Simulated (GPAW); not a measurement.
**BaF2 (Fm-3m): refractive index against wavelength**

The refractive index of BaF2 (Fm-3m) below the direct gap (6.86 eV on the mesh) is read from one computed spectrum, n = √(Re ε).

Cell: a, b, c = 4.384, 4.384, 4.384 Å (primitive vectors), 3 atoms.

Method: GPAW 26.7.0, PBE, RPA, k-mesh 8×8×8, local fields up to 50 eV, Lorentzian half width 0.15 eV.

Launch of the response step: `OMP_NUM_THREADS=1 python df.py`. The run took 51 s, its band step included, on 1 thread of Arm Neoverse V2 (shared host).

| wavelength (nm) | photon energy E (eV) | n |
| --- | --- | --- |
| 633 | 1.959 | 1.5083 |
| 532 | 2.331 | 1.5131 |
| 450 | 2.755 | 1.5199 |
| 405 | 3.061 | 1.5257 |
| 365 | 3.397 | 1.5330 |
| 308 | 4.025 | 1.5500 |
| 266 | 4.661 | ? |

In the single-oscillator model n² − 1 = E₀E_d/(E₀² − E²), so 1/(n² − 1) = E₀/E_d − E²/(E₀E_d) is linear in E².

Working, on the rows shown:

| x = E² (eV²) | y = 1/(n² − 1) |
| --- | --- |
| 3.83641 | 0.784333 |
| 5.43137 | 0.775511 |
| 7.59115 | 0.763303 |
| 9.37179 | 0.753148 |
| 11.5384 | 0.740692 |
| 16.2043 | 0.713012 |

Means: x̄ = 8.9956, ȳ = 0.755. Σ(x − x̄)(y − ȳ) = -0.5759, Σ(x − x̄)² = 99.87. Slope = -0.5759 / 99.87 = -0.005766; intercept = ȳ − slope · x̄ = 0.80687. Turned back into n, the line misses the rows shown by at most 0.00027.

Q: Fill in the last column of the withheld row.

A: At x = 21.725 the line gives y = 0.6816, that is 1.5707. The run gave 1.5727, so the extrapolation is off by 0.002, 3 % of the range in the table.

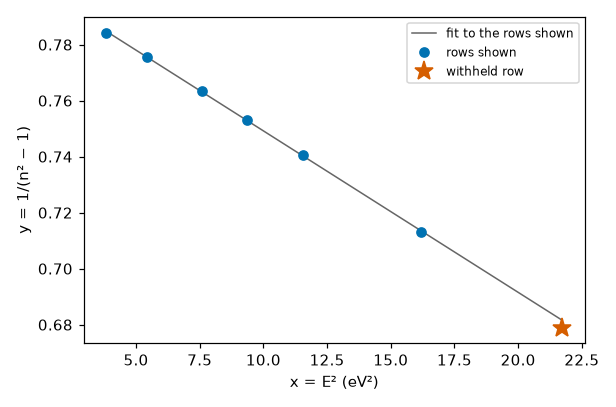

Refitted with all rows, the slope is -0.005898 and the intercept 0.80789. These give E₀ = √(intercept/−slope) = 11.70 eV and E_d = E₀/intercept = 14.5 eV; E₀ is 1.7 times the direct gap. The electronic limit at long wavelengths, without lattice vibrations, is n = √(1 + 1/intercept) = 1.496. Excitons are left out; PBE gaps are as a rule too small. The values come from a sum over the points of one k-mesh and carry its error, which grows as the direct gap shrinks. This version of GPAW has incomplete matrix elements in the optical limit, which can lower ε − 1 by up to a tenth where first-row anions or d states rule. Spin-orbit coupling is left out.
